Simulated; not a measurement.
# CdTe: crystal structure

CdTe (space group P6₃mc, No. 186), a = 4.524 Å and c = 7.428 Å. Cell and atoms were relaxed with LDA.

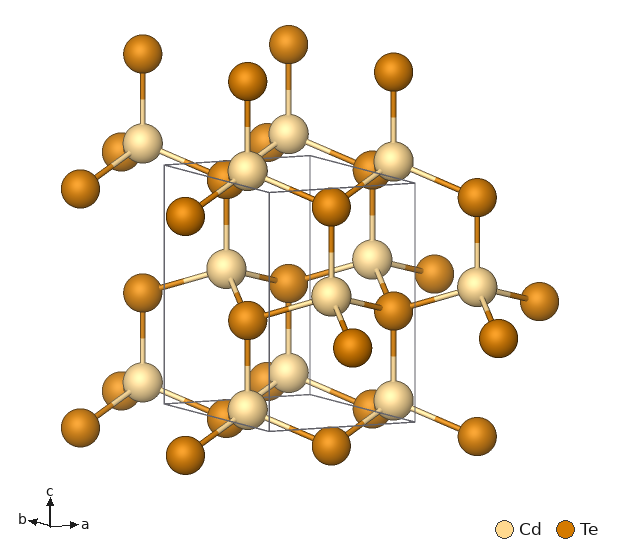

The frame is the conventional cell. Atoms beyond the cell are drawn where they complete the neighbours of those inside.

**By how many Te atoms is Cd surrounded, and in which shape?** Four Te, at the corners of a regular tetrahedron, 2.77–2.78 Å away.

**And seen from Te: to which atoms is it bound?** To four Cd.

**Which formula do these two numbers give?** Each Cd has 4 bonds to Te and each Te has 4 to Cd, so there is 4/4 = 1 Te for each Cd: CdTe.

The run (cell relaxation, LDA, CdTe, 4 atoms, k-mesh 9×9×6, cutoff 420 eV) took 42 s on 4 threads of Arm Neoverse V1, shared host.
